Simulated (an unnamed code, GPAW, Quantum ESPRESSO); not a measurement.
# Angle-resolved view of bilayer T-TaS2, part 6 of 9

Wanted: the bands by layer, the work function or ionisation potential, and valence spectra of bilayer T-TaS2. The plain 1×1 cell leaves out the charge-density wave that the real sheet forms.

unnamed code, Quantum ESPRESSO 7.5 and GPAW 26.7.0; DFT, PBE, plane-wave PAW, default files, scalar-relativistic (the session's first sound run).

So far, work function, upper face (eV): step 3 (relaxation, PBE) 5.07; step 4 (layer-resolved bands, DOS and potential, PBE) 5.12; step 5 (with spin–orbit coupling, PBE spin-orbit) 5.12; step 7 (Quantum ESPRESSO: planar potential) 5.11.

### Step 9. Quantum ESPRESSO: bands

Level of this step: DFT, PBE, plane waves, ultrasoft GBRV pseudopotentials, scalar-relativistic (Quantum ESPRESSO).

The bands are solved at chosen points on the fixed potential, and their plane-wave coefficients give each state's share by layer.

Input file bands.in:

```
&control
  calculation = 'bands'
  prefix = 'pes'
  outdir = './tmp'
  pseudo_dir = './pp'
  verbosity = 'high'
/
&system
  ibrav = 0
  nat = 6
  ntyp = 2
  ecutwfc = 40.0
  ecutrho = 200.0
  occupations = 'smearing'
  nbnd = 33
  smearing = 'fd'
  degauss = 0.00147
/
&electrons
  conv_thr = 3.6e-08
  mixing_beta = 0.3
  electron_maxstep = 120
  mixing_mode = 'local-TF'
  diago_full_acc = .true.
/
ATOMIC_SPECIES
S 32.0600 s_pbe_v1.4.uspp.F.UPF
Ta 180.9479 ta_pbe_v1.uspp.F.UPF
CELL_PARAMETERS angstrom
 3.350000000 0.000000000 0.000000000
 -1.675000000 2.901185103 0.000000000
 0.000000000 0.000000000 23.790000000
ATOMIC_POSITIONS crystal
S 0.333333333 0.666666667 0.684941737
Ta 0.000000000 0.000000000 0.620296534
S 0.666666667 0.333333333 0.555870250
S 0.333333333 0.666666667 0.444129750
Ta -0.000000000 -0.000000000 0.379703466
S 0.666666667 0.333333333 0.315058263
K_POINTS crystal
48
 0.33333333 0.33333333 0.00000000 1
 0.31666667 0.31666667 0.00000000 1
 0.30000000 0.30000000 0.00000000 1
 0.28333333 0.28333333 0.00000000 1
 0.26666667 0.26666667 0.00000000 1
 0.25000000 0.25000000 0.00000000 1
 ! [... 40 more points ...]
 0.36666667 0.26666667 0.00000000 1
 0.35000000 0.30000000 0.00000000 1
```

The run is started by

```console
$ OMP_NUM_THREADS=1 mpirun -n 4 pw.x -nk 4 -in bands.in > bands.out
```

The program printed:

```text
[banner, memory and clock lines left out]
Program PWSCF v.7.5 starts

          URL

     Atomic positions and unit cell read from directory:
     ./tmp/pes.save/

     Message from routine setup:
     using ibrav=0 with symmetry is DISCOURAGED, use correct ibrav instead

     G-vector sticks info

     bravais-lattice index     =            0
     lattice parameter (alat)  =       6.3306  a.u.
     unit-cell volume          =    1560.3114 (a.u.)^3
     number of atoms/cell      =            6
     number of atomic types    =            2
     number of electrons       =        50.00
     number of Kohn-Sham states=           33
     kinetic-energy cutoff     =      40.0000  Ry
     charge density cutoff     =     200.0000  Ry
     Exchange-correlation= SLA  PW   PBE  PBE
                           (   1   4   3   4   0   0   0)

     celldm(1)=   6.330583  celldm(2)=   0.000000  celldm(3)=   0.000000
     celldm(4)=   0.000000  celldm(5)=   0.000000  celldm(6)=   0.000000

     crystal axes: (cart. coord. in units of alat)
               a(1) = (   1.000000   0.000000   0.000000 )
               a(2) = (  -0.500000   0.866025   0.000000 )
               a(3) = (   0.000000   0.000000   7.101493 )

     reciprocal axes: (cart. coord. in units 2 pi/alat)
               b(1) = (  1.000000  0.577350 -0.000000 )
               b(2) = (  0.000000  1.154701  0.000000 )
               b(3) = (  0.000000 -0.000000  0.140815 )

     PseudoPot. # 1 for S  read from file:
     ./pp/s_pbe_v1.4.uspp.F.UPF
     Pseudo is Ultrasoft + core correction, Zval =  6.0
     Generated by new atomic code, or converted to UPF format
     Using radial grid of  907 points,  6 beta functions with:
                l(1) =   0
                l(2) =   0
                l(3) =   1
                l(4) =   1
                l(5) =   2
                l(6) =   2
     Q(r) pseudized with  8 coefficients,  rinner =    1.300   1.300   1.300
                                                       1.300   1.300

     PseudoPot. # 2 for Ta read from file:
     ./pp/ta_pbe_v1.uspp.F.UPF
     Pseudo is Ultrasoft + core correction, Zval = 13.0
     Generated by new atomic code, or converted to UPF format
     Using radial grid of  921 points,  7 beta functions with:
                l(1) =   0
                l(2) =   0
                l(3) =   1
                l(4) =   1
                l(5) =   2
                l(6) =   2
                l(7) =   3
     Q(r) pseudized with  6 coefficients,  rinner =    1.300   1.300   1.300
                                                       1.300   1.300   1.300
                                                       1.300

     atomic species   valence    mass     pseudopotential
     S                 6.00    32.06000     S ( 1.00)
     Ta               13.00   180.94790     Ta( 1.00)

     12 Sym. Ops., with inversion, found

                                    s                        frac. trans.

      isym =  1     identity

 cryst.   s( 1) = (     1          0          0      )
                  (     0          1          0      )
                  (     0          0          1      )

 cart.    s( 1) = (  1.0000000  0.0000000  0.0000000 )
                  (  0.0000000  1.0000000  0.0000000 )
                  (  0.0000000  0.0000000  1.0000000 )

      isym =  2     180 deg rotation - cart. axis [1,0,0]

 cryst.   s( 2) = (     1          0          0      )
                  (    -1         -1          0      )
                  (     0          0         -1      )

 cart.    s( 2) = (  1.0000000  0.0000000  0.0000000 )
                  (  0.0000000 -1.0000000  0.0000000 )
                  (  0.0000000  0.0000000 -1.0000000 )

      isym =  3     120 deg rotation - cryst. axis [0,0,1]

 cryst.   s( 3) = (     0          1          0      )
                  (    -1         -1          0      )
                  (     0          0          1      )

 cart.    s( 3) = ( -0.5000000 -0.8660254  0.0000000 )
                  (  0.8660254 -0.5000000  0.0000000 )
                  (  0.0000000  0.0000000  1.0000000 )

      isym =  4     120 deg rotation - cryst. axis [0,0,-1]

 cryst.   s( 4) = (    -1         -1          0      )
                  (     1          0          0      )
                  (     0          0          1      )

 cart.    s( 4) = ( -0.5000000  0.8660254  0.0000000 )
                  ( -0.8660254 -0.5000000  0.0000000 )
                  (  0.0000000  0.0000000  1.0000000 )

      isym =  5     180 deg rotation - cryst. axis [0,1,0]

 cryst.   s( 5) = (    -1         -1          0      )
[...]
cart.    s( 5) = ( -0.5000000 -0.8660254  0.0000000 )
[...]
isym =  6     180 deg rotation - cryst. axis [1,1,0]

 cryst.   s( 6) = (     0          1          0      )
[...]
cart.    s( 6) = ( -0.5000000  0.8660254  0.0000000 )
[...]
isym =  7     inversion

 cryst.   s( 7) = (    -1          0          0      )
[...]
cart.    s( 7) = ( -1.0000000  0.0000000  0.0000000 )
[...]
isym =  8     inv. 180 deg rotation - cart. axis [1,0,0]

 cryst.   s( 8) = (    -1          0          0      )
[...]
cart.    s( 8) = ( -1.0000000  0.0000000  0.0000000 )
[...]
isym =  9     inv. 120 deg rotation - cryst. axis [0,0,1]

 cryst.   s( 9) = (     0         -1          0      )
[...]
cart.    s( 9) = (  0.5000000  0.8660254  0.0000000 )
[...]
isym = 10     inv. 120 deg rotation - cryst. axis [0,0,-1]

 cryst.   s(10) = (     1          1          0      )
[...]
cart.    s(10) = (  0.5000000 -0.8660254  0.0000000 )
[...]
isym = 11     inv. 180 deg rotation - cryst. axis [0,1,0]

 cryst.   s(11) = (     1          1          0      )
                  (     0         -1          0      )
                  (     0          0          1      )

 cart.    s(11) = (  0.5000000  0.8660254  0.0000000 )
                  (  0.8660254 -0.5000000  0.0000000 )
                  (  0.0000000  0.0000000  1.0000000 )

      isym = 12     inv. 180 deg rotation - cryst. axis [1,1,0]

 cryst.   s(12) = (     0         -1          0      )
                  (    -1          0          0      )
                  (     0          0          1      )

 cart.    s(12) = (  0.5000000 -0.8660254  0.0000000 )
                  ( -0.8660254 -0.5000000  0.0000000 )
                  (  0.0000000  0.0000000  1.0000000 )

   Cartesian axes

     site n.     atom                  positions (alat units)
[...]
cart. coord. in units 2pi/alat
        k(    1) = (   0.3333333   0.5773503   0.0000000), wk =   0.0416667
        k(    2) = (   0.3166667   0.5484828   0.0000000), wk =   0.0416667
        k(    3) = (   0.3000000   0.5196152   0.0000000), wk =   0.0416667
        k(    4) = (   0.2833333   0.4907477   0.0000000), wk =   0.0416667
        k(    5) = (   0.2666667   0.4618802   0.0000000), wk =   0.0416667
        k(    6) = (   0.2500000   0.4330127   0.0000000), wk =   0.0416667
        k(    7) = (   0.2333333   0.4041452   0.0000000), wk =   0.0416667
        k(    8) = (   0.2166667   0.3752777   0.0000000), wk =   0.0416667
        k(    9) = (   0.2000000   0.3464102   0.0000000), wk =   0.0416667
        k(   10) = (   0.1833333   0.3175426   0.0000000), wk =   0.0416667
        k(   11) = (   0.1666667   0.2886751   0.0000000), wk =   0.0416667
        k(   12) = (   0.1500000   0.2598076   0.0000000), wk =   0.0416667
        k(   13) = (   0.1333333   0.2309401   0.0000000), wk =   0.0416667
        k(   14) = (   0.1166667   0.2020726   0.0000000), wk =   0.0416667
        k(   15) = (   0.1000000   0.1732051   0.0000000), wk =   0.0416667
        k(   16) = (   0.0833333   0.1443376   0.0000000), wk =   0.0416667
[...]
cryst. coord.
[...]
k(   41) = (   0.4666667   0.0666667   0.0000000), wk =   0.0416667
        k(   42) = (   0.4500000   0.1000000   0.0000000), wk =   0.0416667
        k(   43) = (   0.4333333   0.1333333   0.0000000), wk =   0.0416667
        k(   44) = (   0.4166667   0.1666667   0.0000000), wk =   0.0416667
        k(   45) = (   0.4000000   0.2000000   0.0000000), wk =   0.0416667
        k(   46) = (   0.3833333   0.2333333   0.0000000), wk =   0.0416667
        k(   47) = (   0.3666667   0.2666667   0.0000000), wk =   0.0416667
        k(   48) = (   0.3500000   0.3000000   0.0000000), wk =   0.0416667

     Dense  grid:    74621 G-vectors     FFT dimensions: (  30,  30, 216)

     Smooth grid:    53299 G-vectors     FFT dimensions: (  25,  25, 192)

     The potential is recalculated from file :
     ./tmp/pes.save/charge-density

     negative rho (up, down):  1.888E-01 0.000E+00
     Starting wfcs are   42 randomized atomic wfcs

     Band Structure Calculation
     Davidson diagonalization with overlap

     Computing kpt #:     1  of    12 on this pool

     Computing kpt #:     2  of    12 on this pool

     Computing kpt #:     3  of    12 on this pool

     Computing kpt #:     4  of    12 on this pool

     Computing kpt #:     5  of    12 on this pool

     Computing kpt #:     6  of    12 on this pool

     Computing kpt #:     7  of    12 on this pool

     Computing kpt #:     8  of    12 on this pool

     Computing kpt #:     9  of    12 on this pool

     Computing kpt #:    10  of    12 on this pool

     Computing kpt #:    11  of    12 on this pool

     Computing kpt #:    12  of    12 on this pool

     ethr =  7.20E-11,  avg # of iterations = 53.0

     End of band structure calculation

          k = 0.3333 0.5774 0.0000 (  6594 PWs)   bands (ev):

   -66.1772 -66.1772 -32.7924 -32.7924 -32.7919 -32.7919 -32.5548 -32.5545
   -10.1912 -10.1912 -10.0692 -10.0692  -2.9437  -2.7832  -2.7832  -2.6599
    -2.5521  -2.5521  -1.0161  -1.0161  -1.0088  -0.8566  -0.8566  -0.5743
     4.1138   4.1138   4.1159   4.1544   4.5488   4.5488   6.8877   6.8877
     7.5040

          k = 0.3167 0.5485 0.0000 (  6612 PWs)   bands (ev):

   -66.1772 -66.1772 -32.8058 -32.8056 -32.7773 -32.7772 -32.5551 -32.5548
   -10.2274 -10.1825 -10.0674 -10.0669  -3.0465  -2.9160  -2.7375  -2.6334
    -2.4724  -2.3988  -1.1070  -1.0545  -0.9950  -0.8216  -0.8037  -0.5449
     3.9490   3.9651   4.0601   4.4247   4.4842   4.7435   6.6751   7.1166
     7.2300

          k = 0.3000 0.5196 0.0000 (  6628 PWs)   bands (ev):

   -66.1774 -66.1774 -32.8164 -32.8162 -32.7619 -32.7619 -32.5558 -32.5557
   -10.2786 -10.1941 -10.0785 -10.0686  -3.1612  -3.0677  -2.7203  -2.6037
    -2.2889  -2.1559  -1.2213  -1.1193  -1.0218  -0.8058  -0.6784  -0.4706
     3.7863   3.8197   3.9674   4.3163   4.8246   4.9899   6.4829   6.9512
     7.3675

          k = 0.2833 0.4907 0.0000 (  6646 PWs)   bands (ev):

   -66.1777 -66.1777 -32.8234 -32.8233 -32.7464 -32.7464 -32.5571 -32.5571
   -10.3382 -10.2139 -10.1117 -10.0902  -3.2215  -3.1654  -2.7275  -2.5649
    -2.0793  -1.9062  -1.3027  -1.1817  -1.0835  -0.8155  -0.5335  -0.3691
     3.6516   3.6806   3.8749   4.2124   5.1417   5.2201   6.3343   6.6914
     7.6192

          k = 0.2667 0.4619 0.0000 (  6640 PWs)   bands (ev):

[...]
7.8488

          k = 0.2500 0.4330 0.0000 (  6634 PWs)   bands (ev):

[...]
7.9540

          k = 0.2333 0.4041 0.0000 (  6624 PWs)   bands (ev):

[...]
7.8203

          k = 0.2167 0.3753 0.0000 (  6656 PWs)   bands (ev):

[...]
7.6225

          k = 0.2000 0.3464 0.0000 (  6654 PWs)   bands (ev):

[...]
7.3801

          k = 0.1833 0.3175 0.0000 (  6673 PWs)   bands (ev):

[...]
7.1155

          k = 0.1667 0.2887 0.0000 (  6691 PWs)   bands (ev):

[...]
6.8521

          k = 0.1500 0.2598 0.0000 (  6669 PWs)   bands (ev):

[...]
6.6175

          k = 0.1333 0.2309 0.0000 (  6689 PWs)   bands (ev):

[...]
6.4550

          k = 0.1167 0.2021 0.0000 (  6695 PWs)   bands (ev):

[...]
6.4099

          k = 0.1000 0.1732 0.0000 (  6713 PWs)   bands (ev):

[...]
6.4362

          k = 0.0833 0.1443 0.0000 (  6711 PWs)   bands (ev):

[...]
k = 0.4667 0.3464 0.0000 (  6674 PWs)   bands (ev):

[...]
7.1954

          k = 0.4500 0.3753 0.0000 (  6650 PWs)   bands (ev):

[...]
7.1534

          k = 0.4333 0.4041 0.0000 (  6644 PWs)   bands (ev):

[...]
7.2465

          k = 0.4167 0.4330 0.0000 (  6632 PWs)   bands (ev):

[...]
7.3133

          k = 0.4000 0.4619 0.0000 (  6640 PWs)   bands (ev):

[...]
7.3451

          k = 0.3833 0.4907 0.0000 (  6622 PWs)   bands (ev):

[...]
7.3274

          k = 0.3667 0.5196 0.0000 (  6618 PWs)   bands (ev):

   -66.1774 -66.1774 -32.8203 -32.8203 -32.7591 -32.7590 -32.5557 -32.5554
   -10.2880 -10.2252 -10.0474 -10.0329  -3.2516  -3.1706  -2.6607  -2.6009
    -2.2201  -2.1116  -1.1640  -1.0985  -1.0445  -0.9683  -0.5544  -0.4844
     3.4694   3.7690   4.4189   4.5709   4.7050   4.7787   6.5665   6.9725
     7.2435

          k = 0.3500 0.5485 0.0000 (  6606 PWs)   bands (ev):

   -66.1772 -66.1772 -32.8066 -32.8066 -32.7765 -32.7764 -32.5551 -32.5548
   -10.2289 -10.1888 -10.0620 -10.0611  -3.0654  -2.9483  -2.7078  -2.6343
    -2.4632  -2.3876  -1.0843  -1.0368  -1.0185  -0.9092  -0.7313  -0.5463
     3.7900   4.0031   4.2646   4.3505   4.5524   4.6666   6.6979   7.0881
     7.2338

     XML data file, pseudopotentials, collected wavefunctions

```

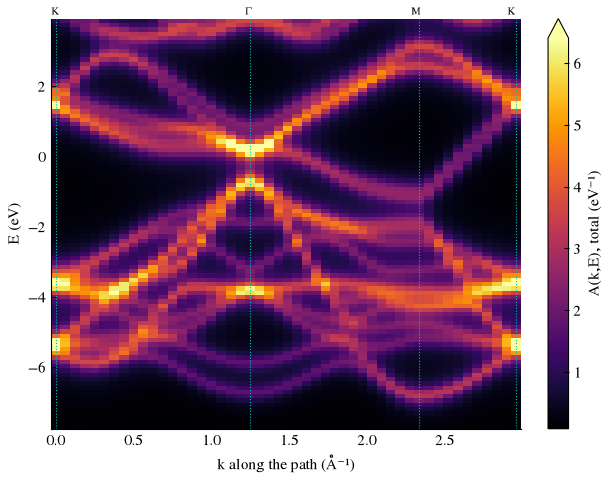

A(k,E), total over k along the path and E. Zero: Fermi level.

Peaks of A(k,E) at the labelled points: for each region the eleven nearest the zero at most, each over 6 % of that point's highest, and the highest may be left out; weight and spread sum the levels within three half widths or 0.3 eV, so near peaks share levels. Peaks of the spectral function, the first 40 of 66 rows:

```
point  weight on  E (eV)  A (1/eV)  weight near the peak  rms spread of levels (eV)
    K      total   -5.38     7.069                     6                       0.14
    K      total   -3.64     7.442                     6                      0.157
    K      total    1.46     6.947                     6                      0.201
    K      total    1.84     4.471                     6                      0.201
    K        top   -5.26     2.272                 1.758                      0.138
    K        top   -3.62     2.416                 1.898                      0.144
    K        top    1.46     2.808                  2.41                      0.199
    K        top    1.84     1.776                  2.41                      0.199
    K     middle   -5.46     3.451                 2.484                      0.093
    K     middle   -3.66     2.632                 2.204                      0.176
    K     middle    1.46     1.332                 1.179                      0.205
    K     middle    1.84     0.919                 1.179                      0.205
    Γ      total   -6.74     1.728                     1                          0
    Γ      total   -5.88     1.767                     1                          0
    Γ      total   -3.82     6.571                     4                      0.015
    Γ      total   -3.22     2.339                     3                      0.285
    Γ      total   -1.88     1.976                     1                          0
    Γ      total   -0.74     6.285                     4                      0.063
    Γ      total    0.16     8.156                     5                      0.038
    Γ      total    0.84     2.361                     2                      0.313
    Γ      total    3.86       3.7                     3                      0.149
    Γ        top   -6.74     0.553                 0.315                          0
    Γ        top   -5.88     0.688                 0.396                          0
    Γ        top   -3.82     2.312                 1.412                      0.015
    Γ        top   -3.22      0.76                 1.028                      0.279
    Γ        top    -1.9     0.631                 0.321                          0
    Γ        top   -0.74     1.725                 1.062                      0.063
    Γ        top    0.16     3.208                 1.995                      0.036
    Γ        top    0.84     0.734                  0.63                      0.311
    Γ        top    3.86     1.256                 1.022                      0.149
    Γ     middle   -6.74     0.623                  0.37                          0
    Γ     middle   -5.88     0.392                 0.209                          0
    Γ     middle   -3.82     1.948                 1.176                      0.015
    Γ     middle   -3.22     0.819                 0.945                      0.296
    Γ     middle   -1.88     0.714                 0.358                          0
    Γ     middle   -0.74     2.834                 1.875                      0.063
    Γ     middle    0.18     1.746                 1.009                      0.043
    Γ     middle    0.86     0.899                 0.447                          0
    Γ     middle    3.86     1.188                 0.957                      0.148
    M      total   -4.78      2.59                     4                      0.384
```

Levels are drawn here with a half width of 0.2 eV, so heights of A(k,E) don't compare between steps with other widths.

[end of part 6 of 9]

[Logs are printed without paths, hosts, clocks, repeated set-up lines and the standing remarks that a program may print on its own settings, such as how far it seeks lower states.]

[Hosts, paths, dates, database ids (printed as entryN), source tags and the programs' standing remarks are cut or masked in the printed files.]

[Maps of the electrostatic potential energy from the unnamed code leave out the sawtooth potential of an applied field or a dipole correction, so their vacuum need not be flat; work functions include it.]
